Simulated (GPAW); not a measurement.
**AlAs: convergence and level of theory in optics**

Aim: to see which settings the spectrum of AlAs depends on, and what each costs.

Method: DFT, LDA, plane-wave PAW (GPAW data sets), scalar-relativistic, RPA, optical limit, in GPAW 26.7.0.

## (1) The structure

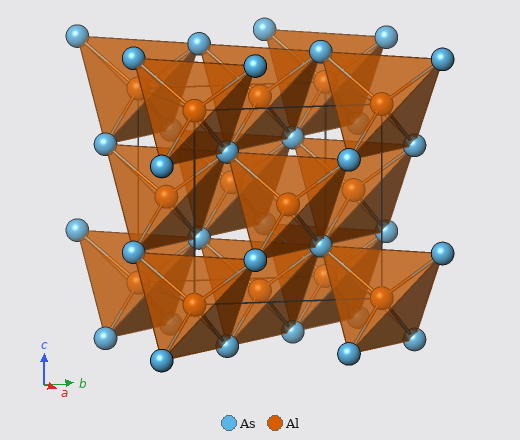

The starting structure, seen slightly off an axis (arsenic blue, aluminium orange). This picture shows the conventional cell, with its axes. Some periodic images of atoms are drawn too.

## (2) Ground state

The self-consistent density comes first; it also tells whether there is a gap, which decides the occupations and the need for a Drude term.

This step: DFT, LDA, plane-wave PAW (GPAW data sets), scalar-relativistic, ground state (GPAW 26.7.0).

gs.py reads:

```python
from ase import Atoms
from ase.dft.bandgap import bandgap
from gpaw import GPAW, PW, FermiDirac

atoms = Atoms(['As', 'Al'],
              cell=[[0.000000000000, 2.830400000000, 2.830400000000],
                    [2.830400000000, 0.000000000000, 2.830400000000],
                    [2.830400000000, 2.830400000000, 0.000000000000]],
              scaled_positions=[[0.750000000000, 0.750000000000, 0.750000000000],
                                [0.000000000000, 0.000000000000, 0.000000000000]],
              pbc=[True, True, True])
atoms.calc = GPAW(mode=PW(500), xc='LDA', kpts={'size': (7, 7, 7), 'gamma': True},
                  occupations=FermiDirac(0.05), maxiter=150, txt='gs.txt')
print('energy (eV)', atoms.get_potential_energy())
print('Fermi level (eV)', atoms.calc.get_fermi_level())
print('valence electrons', atoms.calc.get_number_of_electrons())
print('gap (eV)', bandgap(atoms.calc, output=None)[0])
print('direct gap (eV)', bandgap(atoms.calc, direct=True, output=None)[0])
atoms.calc.write('gs.gpw')
```

Command:

```bash
OMP_NUM_THREADS=1 python gs.py
```

Numbers of over 12 decimals in the logs are rounded to 6 here.

Log:

```text
__  _  _
 | _ |_)|_||  |
 |__||  | ||/\| - 26.7.0

Versions:
  Python: 3.12.14
  ASE:    3.29.0
  Numpy:  2.5.5
  Scipy:  1.18.1
  Libxc:  7.0.0

Input parameters:
  mode=PW(ecut=500.0),
  kpts=MonkhorstPack(size=(7, 7, 7), gamma=True),
  maxiter=150,
  occupations=Occupations(name='fermi-dirac', width=0.05, fixmagmom=False),
  xc=XC(name='LDA')

Diagonalizing LCAO Hamiltonian
Converting LCAO to pw mode

[...]
|          6 |         8.329 |     0.000 |
|          7 |         8.329 |     0.000 |

Gap: 1.453 eV
Transition (v -> c):
  (s=0, k=0, n=3, [0.00, 0.00, 0.00]) -> (s=0, k=16, n=4, [0.43, 0.43, 0.00])
Direct/indirect transitions are different
Direct gap: 1.869 eV
Transition at: (s=0, k=0, n=3, [0.00, 0.00, 0.00])

--- standard output ---
energy (eV) -10.500352
Fermi level (eV) 4.780619
valence electrons 8.0
gap (eV) 1.453331
direct gap (eV) 1.868912
[key lines of the parts left out:]
Converged in 8 steps
Free energy:     -10.500352
dipole moment: (-6.431264, -6.431264, -6.431264)  # |e|*Ang
```

It took 3.5 s on 1 thread of Arm Neoverse V2, shared host; peak memory 0.13 GiB.

This step gave:

* energy: -10.50 eV
* Fermi energy: 4.781 eV
* gap on the k-mesh: 1.453 eV
* direct gap on the mesh: 1.869 eV
* electrons: 8

There is a gap, 1.45 eV on this mesh (points off the mesh can give less), so no carriers' term is needed.

## (3) Bands for the response

The response needs many more empty bands than the density does.

This step: DFT, LDA, plane-wave PAW (GPAW data sets), scalar-relativistic, bands at fixed density (GPAW 26.7.0).

nscf.py reads:

```python
from ase.dft.bandgap import bandgap
from gpaw import GPAW, FermiDirac

calc = GPAW('gs.gpw').fixed_density(kpts={'size': (12, 12, 12), 'gamma': True}, nbands=34, convergence={'bands': 28},
                                    occupations=FermiDirac(0.001), txt='nscf.txt')
print('gap (eV)', bandgap(calc, output=None)[0])
print('direct gap (eV)', bandgap(calc, direct=True, output=None)[0])
print('top band over the Fermi level (eV)', min(calc.get_eigenvalues(kpt=k)[27] for k in range(len(calc.get_ibz_k_points()))) - calc.get_fermi_level())
calc.write('full.gpw', mode='all')
```

Command:

```bash
OMP_NUM_THREADS=1 python nscf.py
```

Log:

```text
Diagonalizing LCAO Hamiltonian
Converting LCAO to pw mode
convergence criteria:
- Maximum integral of absolute [eigenst]ate change: 4e-08 eV^2 / valence electron
maximum number of iterations: 150

SCF iterations
|iter     |      energy | eigst |  dens |
|iter:   1||             | +3.60 |       |
|iter:   2||             | +1.89 |       |
|iter:   3||             | -0.06 |       |
[...]
|iter:   9||             | -6.57 |       |
|iter:  10||             | -7.24 |       |
|iter:  11||             | -7.65c|       |
SCF steps: 11
  __  _  _
 | _ |_)|_||  |
 |__||  | ||/\| - 26.7.0

Versions:
  Python: 3.12.14
  ASE:    3.29.0
  Numpy:  2.5.5
  Scipy:  1.18.1
  Libxc:  7.0.0

Input parameters:
  mode=PW(ecut=500.0),
  convergence={'bands': 28},
  gpts=array([21, 21, 21]),
  kpts=MonkhorstPack(size=(12, 12, 12), gamma=True),
  maxiter=150,
  nbands=34,
  occupations=Occupations(name='fermi-dirac', width=0.001, fixmagmom=False),
  parallel={},
  xc=XC(name='LDA')

--- standard output ---
gap (eV) 1.341451
direct gap (eV) 1.868912
top band over the Fermi level (eV) 28.346484
```

Wall time 49 s (1 thread); peak memory 0.2 GiB.

Numbers from this step:

- gap on the k-mesh: 1.341 eV

## (4) Dielectric function, RPA

Transitions between filled and empty bands, summed over the zone, give the optical response, so mesh, band count and broadening shape it.

The induced potential is part of this response.

This step: DFT, LDA, plane-wave PAW (GPAW data sets), scalar-relativistic, RPA, optical limit (GPAW 26.7.0).

df.py reads:

```python
from gpaw.response.df import DielectricFunction

df = DielectricFunction('full.gpw', frequencies={'type': 'nonlinear', 'domega0': 0.03, 'omega2': 8},
                        ecut=80,
                        eta=0.1,
                        nbands=28,
                        txt='df.txt')
for direction in ['x']:
    df.get_dielectric_function(xc='RPA', direction=direction, filename=f'df_{direction}.csv')
```

Command:

```bash
OMP_NUM_THREADS=1 python df.py
```

Log:

```text
Using integrator: PointIntegrator
NonLinearFrequencyDescriptor(from 0.000 to 47.973 eV, 460 points)
Nonperiodic BCs:  [False False False]
Using integrator: PointIntegrator
NonLinearFrequencyDescriptor(from 0.000 to 47.973 eV, 460 points)
Nonperiodic BCs:  [False False False]

Calculating chi0 body with:
    Ground state adapter containing:
    Number of spins: 1
    Number of kpoints: 1728
    Number of irreducible kpoints: 72
    Number of completely occupied states: 4
    Number of partially occupied states: 4

    Linear response parametrization:
    q_c: [0.0, 0.0, 0.0]
[...]
Calculating chi0 optical extensions with:
    Ground state adapter containing:
    Number of spins: 1
    Number of kpoints: 1728
    Number of irreducible kpoints: 72
    Number of completely occupied states: 4
    Number of partially occupied states: 4

    Linear response parametrization:
    Number of frequency points: 460
    Planewave cutoff: 80.0
    Number of bands: 28
    Number of planewaves: 65
    Broadening (eta): 0.1
Integrating chi0 head and wings.

Symmetries of q_c:
    Direct symmetries (Uq -> q): 24
    Indirect symmetries (TUq -> q): 24
In total 48 allowed symmetries.

72 groups of equivalent kpoints. 95.833333% reduction.

Integral kind: spectral function wings
```

It took 5.9 s on 1 thread; peak memory 0.28 GiB.

Read-outs, printed or worked out from the files:

```
electronic dielectric constant ε∞, mean over x, y and z (by symmetry where fewer were run) : 8.958
main peak of Im epsilon, first axis                                                        : 4.164 eV
centre of weight of the strongest loss peak in the window                                  : 15.65 eV
```

The Im ε, E ∥ x has structure finer than the step of the table below, so its rows give means over 1 eV, whole bins alone (the curve runs from 0 to 19.9 eV). Peaks (eV: height): 2.9: 9.14, 4.2: 29.7, 4.8: 17.5.

Values under the direct gap are tails of Lorentzian lines. Table of Im ε, E ∥ x by photon energy; means over each step:

```
photon energy (eV)  Im ε, E ∥ x
                 1        0.125
                 2        0.940
                 3         6.60
                 4         17.2
                 5         13.0
                 6         6.91
                 7         4.45
                 8         2.74
                 9         2.02
                10         1.42
                11        0.926
                12        0.585
                13        0.426
                14        0.348
                15        0.305
                16        0.301
                17        0.226
                18        0.220
                19        0.196
```

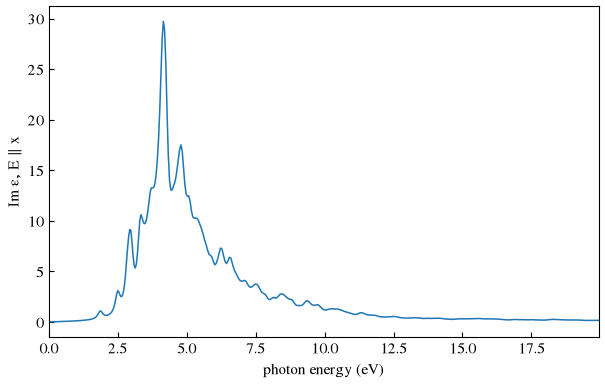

Im ε, E ∥ x, plotted against photon energy.

## (5) ALDA kernel

ALDA on top of RPA lets exchange and correlation respond too.

This step: DFT, LDA, plane-wave PAW (GPAW data sets), scalar-relativistic, linear-response TDDFT with the ALDA kernel, optical limit (GPAW 26.7.0).

Edit df.py of step 4 so:

```diff
@@ -8,2 +8,2 @@
 for direction in ['x']:
-    df.get_dielectric_function(xc='RPA', direction=direction, filename=f'df_{direction}.csv')
+    df.get_dielectric_function(xc='ALDA', direction=direction, filename=f'df_{direction}.csv')
```

Command:

```bash
OMP_NUM_THREADS=1 python df.py
```

Log:

```text
Using integrator: PointIntegrator
NonLinearFrequencyDescriptor(from 0.000 to 47.973 eV, 460 points)
Nonperiodic BCs:  [False False False]
Using integrator: PointIntegrator
NonLinearFrequencyDescriptor(from 0.000 to 47.973 eV, 460 points)
Nonperiodic BCs:  [False False False]

Calculating chi0 body with:
    Ground state adapter containing:
    Number of spins: 1
    Number of kpoints: 1728
    Number of irreducible kpoints: 72
    Number of completely occupied states: 4
    Number of partially occupied states: 4

    Linear response parametrization:
    q_c: [0.0, 0.0, 0.0]
[...]
Calculating chi0 optical extensions with:
    Ground state adapter containing:
    Number of spins: 1
    Number of kpoints: 1728
    Number of irreducible kpoints: 72
    Number of completely occupied states: 4
    Number of partially occupied states: 4

    Linear response parametrization:
    Number of frequency points: 460
    Planewave cutoff: 80.0
    Number of bands: 28
    Number of planewaves: 65
    Broadening (eta): 0.1
Integrating chi0 head and wings.

Symmetries of q_c:
    Direct symmetries (Uq -> q): 24
    Indirect symmetries (TUq -> q): 24
In total 48 allowed symmetries.

72 groups of equivalent kpoints. 95.833333% reduction.

Integral kind: spectral function wings
```

It took 7.6 s on 1 thread; peak memory 0.7 GiB.

This step gave:

| Item | Value |
| --- | --- |
| electronic dielectric constant ε∞, mean over x, y and z (by symmetry where fewer were run) | 9.550 |
| main peak of Im epsilon, first axis | 4.138 eV |
| centre of weight of the strongest loss peak in the window | 15.80 eV |

The Im ε has structure finer than the step of the table below, so its rows give means over 1 eV, whole bins alone (the curve runs from 0 to 19.9 eV). Peaks (eV: height): base run 2.9: 9.14, 4.2: 29.7, 4.8: 17.5; ALDA kernel 2.9: 10.4, 4.2: 32.6, 4.8: 18.2.

The runs together. The Im ε by photon energy; means over each step:

```
photon energy (eV)  base run  ALDA kernel
                 1     0.125        0.139
                 2     0.940         1.05
                 3      6.60         7.60
                 4      17.2         19.3
                 5      13.0         13.3
                 6      6.91         6.92
                 7      4.45         4.32
                 8      2.74         2.68
                 9      2.02         1.93
                10      1.42         1.33
                11     0.926        0.838
                12     0.585        0.532
                13     0.426        0.396
                14     0.348        0.335
                15     0.305        0.301
                16     0.301        0.280
                17     0.226        0.211
                18     0.220        0.210
                19     0.196        0.179
```

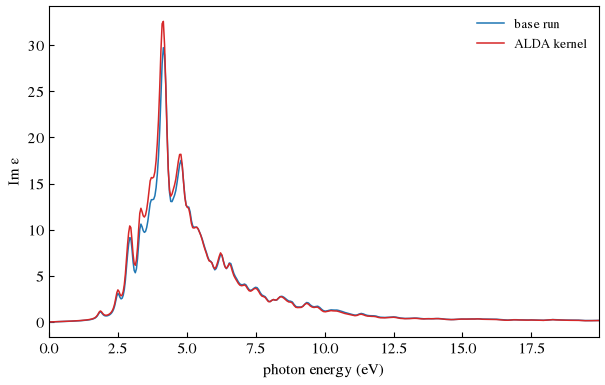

Im ε, plotted against photon energy.

ε∞ goes from 8.96 to 9.55, the main peak goes from 4.16 to 4.14 eV and the centre of weight of the strongest loss peak goes from 15.6 to 15.8 eV, at about the same cost with the bands' step included (this step alone took 7.6 s, against 5.9 s).

## (6) Broadening, 0.02 eV

The broadening is typed; it stands in for lifetimes and for the finite mesh, and it sets peak heights.

This step: DFT, LDA, plane-wave PAW (GPAW data sets), scalar-relativistic, RPA, optical limit (GPAW 26.7.0).

df.py reads:

```python
from gpaw.response.df import DielectricFunction

df = DielectricFunction('full.gpw', frequencies={'type': 'nonlinear', 'domega0': 0.03, 'omega2': 8},
                        ecut=80,
                        eta=0.02,
                        nbands=28,
                        txt='df.txt')
for direction in ['x']:
    df.get_dielectric_function(xc='RPA', direction=direction, filename=f'df_{direction}.csv')
```

Command:

```bash
OMP_NUM_THREADS=1 python df.py
```

Log:

```text
Using integrator: PointIntegrator
NonLinearFrequencyDescriptor(from 0.000 to 47.973 eV, 460 points)
Nonperiodic BCs:  [False False False]
Using integrator: PointIntegrator
NonLinearFrequencyDescriptor(from 0.000 to 47.973 eV, 460 points)
Nonperiodic BCs:  [False False False]

Calculating chi0 body with:
    Ground state adapter containing:
    Number of spins: 1
    Number of kpoints: 1728
    Number of irreducible kpoints: 72
    Number of completely occupied states: 4
    Number of partially occupied states: 4

    Linear response parametrization:
    q_c: [0.0, 0.0, 0.0]
[...]
Calculating chi0 optical extensions with:
    Ground state adapter containing:
    Number of spins: 1
    Number of kpoints: 1728
    Number of irreducible kpoints: 72
    Number of completely occupied states: 4
    Number of partially occupied states: 4

    Linear response parametrization:
    Number of frequency points: 460
    Planewave cutoff: 80.0
    Number of bands: 28
    Number of planewaves: 65
    Broadening (eta): 0.02
Integrating chi0 head and wings.

Symmetries of q_c:
    Direct symmetries (Uq -> q): 24
    Indirect symmetries (TUq -> q): 24
In total 48 allowed symmetries.

72 groups of equivalent kpoints. 95.833333% reduction.

Integral kind: spectral function wings
```

Elapsed: 6.4 s, on 1 thread; peak memory 0.28 GiB.

Numbers from this step:

```
electronic dielectric constant ε∞, mean over x, y and z (by symmetry where fewer were run) : 8.963
centre of weight of the strongest loss peak in the window                                  : 15.64 eV
```

The sum runs over mesh points 0.16 Å⁻¹ apart with no interpolation, so peaks are partly noise of the mesh and static values carry its error.

The Im ε has structure finer than the step of the table below, so its rows give means over 2 eV, whole bins alone (the curve runs from 0 to 19.9 eV). Peaks (eV: height): base run 2.9: 9.14, 4.2: 29.7, 4.8: 17.5; broadening, 0.02 eV 3.0: 19.2, 3.3: 18.5, 3.7: 18.2, 4.2: 46.4, 4.8: 24.0, 5.1: 15.9, 6.2: 9.94.

The runs together. The Im ε by photon energy; means over each step:

```
photon energy (eV)  base run  broadening, 0.02 eV
                 2      1.77                 1.73
                 4      14.4                 15.0
                 6      7.46                 7.42
                 8      2.86                 2.80
                10      1.42                 1.39
                12     0.610                0.576
                14     0.347                0.329
                16     0.288                0.279
                18     0.219                0.213
```

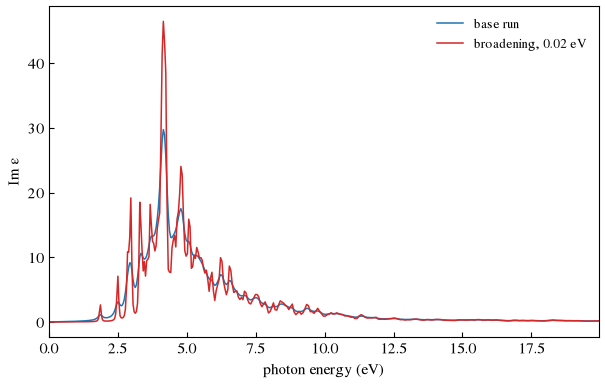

Im ε, plotted against photon energy.

ε∞ stays at 8.96 and the centre of weight of the strongest loss peak stays at 15.6 eV, at about the same cost with the bands' step included (this step alone took 6.4 s, against 5.9 s).

## (7) Another setting tried

In this try the input is made faulty on purpose, to show what that does.

Edit df.py of step 6 so:

```diff
@@ -3,4 +3,4 @@
 df = DielectricFunction('full.gpw', frequencies={'type': 'nonlinear', 'domega0': 0.03, 'omega2': 8},
-                        ecut=80,
-                        eta=0.02,
+                        ecut=1,
+                        eta=0.1,
                         nbands=28,
```

Command:

```bash
OMP_NUM_THREADS=1 python df.py
```

Log:

```text
Using integrator: PointIntegrator
NonLinearFrequencyDescriptor(from 0.000 to 47.973 eV, 460 points)
Nonperiodic BCs:  [False False False]
Using integrator: PointIntegrator
NonLinearFrequencyDescriptor(from 0.000 to 47.973 eV, 460 points)
Nonperiodic BCs:  [False False False]

Calculating chi0 body with:
    Ground state adapter containing:
    Number of spins: 1
    Number of kpoints: 1728
    Number of irreducible kpoints: 72
    Number of completely occupied states: 4
    Number of partially occupied states: 4

    Linear response parametrization:
    q_c: [0.0, 0.0, 0.0]
    Number of frequency points: 460
    Planewave cutoff: 1.0
    Number of bands: 28
    Number of planewaves: 1
    Broadening (eta): 0.1

Integrating chi0 body.

Symmetries of q_c:
    Direct symmetries (Uq -> q): 24
    Indirect symmetries (TUq -> q): 24
In total 48 allowed symmetries.

72 groups of equivalent kpoints. 95.833333% reduction.

Integral kind: spectral function

Calculating chi0 optical extensions with:
    Ground state adapter containing:
    Number of spins: 1
    Number of kpoints: 1728
    Number of irreducible kpoints: 72
    Number of completely occupied states: 4
    Number of partially occupied states: 4

    Linear response parametrization:
    Number of frequency points: 460
    Planewave cutoff: 1.0
    Number of bands: 28
    Number of planewaves: 1
    Broadening (eta): 0.1
Integrating chi0 head and wings.

Symmetries of q_c:
    Direct symmetries (Uq -> q): 24
    Indirect symmetries (TUq -> q): 24
In total 48 allowed symmetries.

72 groups of equivalent kpoints. 95.833333% reduction.

Integral kind: spectral function wings
```

Wall time 5.4 s (1 thread); peak memory 0.19 GiB.

The run finished. A setting was moved off its sound value on purpose, so it serves as a test and not as the result.

The fault put into the input: a local-field cutoff so low that hardly any G vector is left.

The base run's input doesn't have this fault.

ε∞ goes from 8.96 to 10.3, the main peak goes from 4.16 to 4.12 eV and the centre of weight of the strongest loss peak goes from 15.6 to 16.4 eV, at about the same cost with the bands' step included (this step alone took 5.4 s, against 5.9 s).

(Continued in part 2 of 2.)

[Machine, clock and banner lines and Python warnings are left out of the logs.]

[Logs are printed without paths, hosts, clocks, repeated set-up lines and the standing remarks that a program may print on its own settings, such as how far it seeks lower states.]

[Hosts, paths, dates, database ids (printed as entryN), source tags and the programs' standing remarks are cut or masked in the printed files.]
